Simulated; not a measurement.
# What a change does: single-point calculation on C

System: C (4 atoms in the cell).
Method of run 1: DFT LDA, scalar-relativistic, plane waves, PAW, PAW set soft_1, no spin polarisation.

The structure derives from an entry of the Crystallography Open Database. Text and figures count atoms from 1; the logs count them from 0 in places.

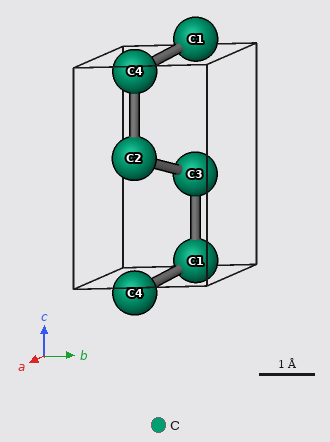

The structure as given in the input (ball-and-stick view of the cell of the calculation, seen slightly off an axis; atoms are numbered from 1 in the order of the input). Near neighbours in the crystal (not all of them lie inside the picture): C has 4 C at 1.50 to 1.62 Å.

Input, run 1:
```yaml
crystal:
  lattice:
    - [2.4831064202, 0.0, 0.0]
    - [-1.2415532101, 2.1504332402, 0.0]
    - [0.0, 0.0, 4.1359115932]
  atoms:
    - { symbol: C, position: [0.328500677, 0.6666666667, 0.0541213829] }
    - { symbol: C, position: [0.671499323, 0.3333333333, 0.5541213829] }
    - { symbol: C, position: [0.3381659897, 0.6666666667, 0.4458786171] }
    - { symbol: C, position: [0.6618340103, 0.3333333333, 0.9458786171] }
basis:
  ecutwfc: 520.0
kpoints:
  mp_grid: { grid: [12, 12, 6] }
hamiltonian:
  xc: lda
  pseudopotentials: { kind: paw, paw: { folder: soft_1 } }
scf:
  occupations: { method: gaussian, width: 0.05 }
output:
  forces: true
  stress: true
  eigenvalues: true
```

Command:
```bash
dft run input.yaml --threads 1 --pin off --max-ram 2048MiB --backend cpu --events-out ev --progress --plain --runs-dir out
```

Hardware: 1 thread of Arm Neoverse V1, 24 GiB of memory available, shared host.

Output, shortened to warnings, some set-up lines, iterations and results (run 1):
```
Warning: [file] the record states the generating functional pbe (its physics header spells it `PBE`), which answers neither for hamiltonian.xc's functional nor for the lda family's — results may be inconsistent (PPs are generated against a specific XC)
Basis set: ecut = 520 eV, 585 PW (Γ)
Symmetry: 4 space group operations
k-points: 172 of 864 (time reversal used)
Initial density: superposition of atomic densities (chi_scale 0.1, normalization cell)
[...]
SCF iter   1: F=—  HF=-973.192782 eV  |F-HF|=—  |Δ(HF+E_count)|=         —  Δρ=1.47e-1  dr2=3.41e0  ethr=3.10e-3  ⟨swp⟩=5.4  Hψ=11394  notcnv=0
SCF iter   2: F=—  HF=-971.895350 eV  |F-HF|=—  |Δ(HF+E_count)|=    1.30e0  Δρ=5.81e-2  dr2=4.85e-1  ethr=3.10e-3  ⟨swp⟩=2.2  Hψ=5453  notcnv=0
SCF iter   3: F=—  HF=-971.710688 eV  |F-HF|=—  |Δ(HF+E_count)|=   1.85e-1  Δρ=4.78e-3  dr2=1.56e-3  ethr=3.03e-3  ⟨swp⟩=2.4  Hψ=4108  notcnv=0
SCF iter   4: F=—  HF=-971.710949 eV  |F-HF|=—  |Δ(HF+E_count)|=   2.61e-4  Δρ=1.30e-4  dr2=9.60e-7  ethr=9.78e-6  ⟨swp⟩=2.3  Hψ=3598  notcnv=0
SCF iter   5: F=—  HF=-971.710951 eV  |F-HF|=—  |Δ(HF+E_count)|=   2.50e-6  Δρ=1.95e-5  dr2=1.94e-8  ethr=6.00e-9  ⟨swp⟩=2.7  Hψ=3431  notcnv=0
SCF iter   6: F=-971.710951 eV  HF=-971.710951 eV  |F-HF|=1.57e-10  |Δ(HF+E_count)|=   1.28e-8  Δρ=1.28e-6  dr2=2.41e-10  ethr=1.22e-10  ⟨swp⟩=2.3  Hψ=7507  notcnv=0
SCF 1 converged in 6 iterations: F = -971.710951 eV  dr2 = 2.41e-10
SCF converged after 6 iterations
Free energy (F): -971.710951 eV
Harris-Foulkes:  -971.710951 eV  (|F-HF|=1.57e-10)
Internal energy: -971.710951 eV  (E = F + TS)
E sigma→0 (E₀):  -971.710951 eV
Fermi energy:    16.208578 eV
--- Per-component energies (eV) ---
  E_band       = 71.737217
  E_kinetic    = 363.217463
  E_local      = -224.012246  (includes V_loc(G=0)·N_el)
  E_nonlocal   = 96.507378
  E_hartree    = 53.204800
  E_xc         = -190.404686
  E_vxc        = -235.829410  (∫ρ·V_xc dr)
  E_paw        = -370.350542  (= ΣΔE_a)
  E_vpaw       = -34.555546  (= ΣTr[D̂ρ^β])
  E_aug_tail   = 0.000003  (compensation charges beyond the density's cutoff)
  E_ewald      = -700.124452
  E_core_change = 0.251330  (= ΣΔE_core)
  E_smearing   = -0.000000  (= −TS)
  E_closure    = -0.000000  (closes the sum)
  Σ components = -971.710951   (vs F -971.710951, Δ=0.00e0)
--- Forces (eV/Å), atoms counted from 1 ---
  atom   1  C      0.14450230     0.00065495     2.32135580
  atom   2  C     -0.14450230    -0.00065495     2.32135580
  atom   3  C     -0.14450230     0.00065495    -2.32135580
  atom   4  C      0.14450230    -0.00065495    -2.32135580
  max |Σ_I F_I| component: 0.00e0 eV/Å
--- Stress (GPa, compression-positive) ---
        2.847775       0.000000       0.000000
        0.000000       2.899013       0.000000
        0.000000       0.000000       3.073834
  P = ⅓ Tr σ = 2.9402 GPa (29.402 kbar)
```

For run 2 the input was changed thus:
```diff
-    - { symbol: C, position: [0.328500677, 0.6666666667, 0.0541213829] }
-    - { symbol: C, position: [0.671499323, 0.3333333333, 0.5541213829] }
-    - { symbol: C, position: [0.3381659897, 0.6666666667, 0.4458786171] }
-    - { symbol: C, position: [0.6618340103, 0.3333333333, 0.9458786171] }
+    - { symbol: C, position: [0.328500677, 0.6666666667, 0.0715298787] }
+    - { symbol: C, position: [0.671499323, 0.3333333333, 0.5715298787] }
+    - { symbol: C, position: [0.3381659897, 0.6666666667, 0.4284701213] }
+    - { symbol: C, position: [0.6618340103, 0.3333333333, 0.9284701213] }
```

Predict how the results change.

With the same functional and potentials, run 2 lies 8.1 meV per atom higher. The gap on the mesh goes from 3.14 to 1.43 eV. The pressure goes from 2.94 to 0.79 GPa. The largest force goes from 2.326 to 3.008 eV/Å. The number of SCF iterations is the same.

Output, shortened to warnings, some set-up lines, iterations and results (run 2):
```
Warning: [file] the record states the generating functional pbe (its physics header spells it `PBE`), which answers neither for hamiltonian.xc's functional nor for the lda family's — results may be inconsistent (PPs are generated against a specific XC)
Basis set: ecut = 520 eV, 585 PW (Γ)
Symmetry: 4 space group operations
k-points: 172 of 864 (time reversal used)
Initial density: superposition of atomic densities (chi_scale 0.1, normalization cell)
[...]
SCF iter   1: F=—  HF=-973.130830 eV  |F-HF|=—  |Δ(HF+E_count)|=         —  Δρ=1.46e-1  dr2=3.35e0  ethr=3.10e-3  ⟨swp⟩=5.2  Hψ=11071  notcnv=0
SCF iter   2: F=—  HF=-971.831666 eV  |F-HF|=—  |Δ(HF+E_count)|=    1.30e0  Δρ=5.49e-2  dr2=4.17e-1  ethr=3.10e-3  ⟨swp⟩=2.2  Hψ=5453  notcnv=0
SCF iter   3: F=—  HF=-971.678183 eV  |F-HF|=—  |Δ(HF+E_count)|=   1.53e-1  Δρ=5.74e-3  dr2=2.16e-3  ethr=2.61e-3  ⟨swp⟩=2.6  Hψ=4082  notcnv=0
SCF iter   4: F=—  HF=-971.678349 eV  |F-HF|=—  |Δ(HF+E_count)|=   1.66e-4  Δρ=1.23e-4  dr2=7.95e-7  ethr=1.35e-5  ⟨swp⟩=2.0  Hψ=2967  notcnv=0
SCF iter   5: F=—  HF=-971.678354 eV  |F-HF|=—  |Δ(HF+E_count)|=   4.15e-6  Δρ=3.29e-5  dr2=5.72e-8  ethr=6.25e-10  ⟨swp⟩=7.0  Hψ=11310  notcnv=0
SCF iter   6: F=-971.678354 eV  HF=-971.678354 eV  |F-HF|=1.24e-9  |Δ(HF+E_count)|=   8.00e-9  Δρ=3.49e-6  dr2=1.86e-9  ethr=3.58e-10  ⟨swp⟩=2.4  Hψ=6874  notcnv=0
SCF 1 converged in 6 iterations: F = -971.678354 eV  dr2 = 1.86e-9
SCF converged after 6 iterations
Free energy (F): -971.678354 eV
Harris-Foulkes:  -971.678354 eV  (|F-HF|=1.24e-9)
Internal energy: -971.678354 eV  (E = F + TS)
E sigma→0 (E₀):  -971.678354 eV
Fermi energy:    15.275510 eV
--- Per-component energies (eV) ---
  E_band       = 72.274895
  E_kinetic    = 362.768555
  E_local      = -221.230408  (includes V_loc(G=0)·N_el)
  E_nonlocal   = 96.347527
  E_hartree    = 52.268575
  E_xc         = -190.271833
  E_vxc        = -235.659511  (∫ρ·V_xc dr)
  E_paw        = -370.289107  (= ΣΔE_a)
  E_vpaw       = -34.488289  (= ΣTr[D̂ρ^β])
  E_aug_tail   = 0.000003  (compensation charges beyond the density's cutoff)
  E_ewald      = -701.522996
  E_core_change = 0.251330  (= ΣΔE_core)
  E_smearing   = -0.000000  (= −TS)
  E_closure    = 0.000000  (closes the sum)
  Σ components = -971.678354   (vs F -971.678354, Δ=0.00e0)
--- Forces (eV/Å), atoms counted from 1 ---
  atom   1  C      0.14102866     0.00081224    -3.00472603
  atom   2  C     -0.14102866    -0.00081224    -3.00472603
  atom   3  C     -0.14102866     0.00081224     3.00472603
  atom   4  C      0.14102866    -0.00081224     3.00472603
  max |Σ_I F_I| component: 8.88e-16 eV/Å
--- Stress (GPa, compression-positive) ---
       -1.468291      -0.000000       0.000000
       -0.000000      -1.421166      -0.000000
        0.000000      -0.000000       5.270438
  P = ⅓ Tr σ = 0.7937 GPa (7.937 kbar)
```

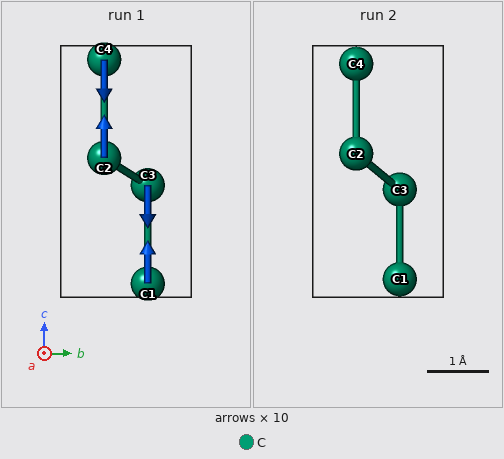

The two input geometries at one scale (ball-and-stick view of the cell of the calculation, along the a axis). The blue arrows on the first give the shifts of the atoms relative to the cell, with their mean removed, magnified 10 times. The largest moves, 0.072 Å, are those of C1, C2, C3 and C4. (The mean shift of all atoms is removed.) The cell doesn't change. Among the contacts that change: C1–C3 1.620 → 1.476 Å, C1–C4 1.502 → 1.551 Å.

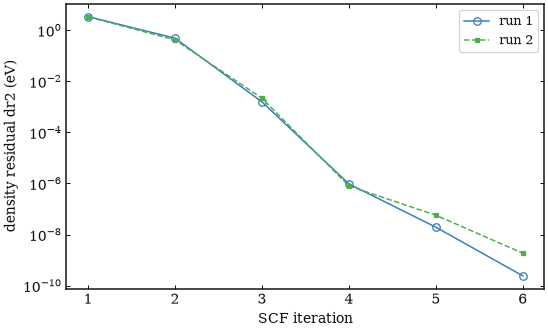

Convergence of the two runs: density residual dr2 against the SCF iteration. Run 1 takes 6 iterations in all, and run 2 takes 6.

The two runs side by side:

```csv
quantity,run 1,run 2
outcome,converged,converged
free energy per atom (eV),−242.9277,−242.9196
gap on the mesh (eV),3.14,1.43
pressure (GPa),2.94,0.79
largest force (eV/Å),2.326,3.008
SCF iterations,6,6
irreducible k-points,172,172
plane waves at Γ,585,585
wall time (shared host),5.6 s,6.4 s
```

For both runs: Warnings: the PAW datasets were made with another functional.
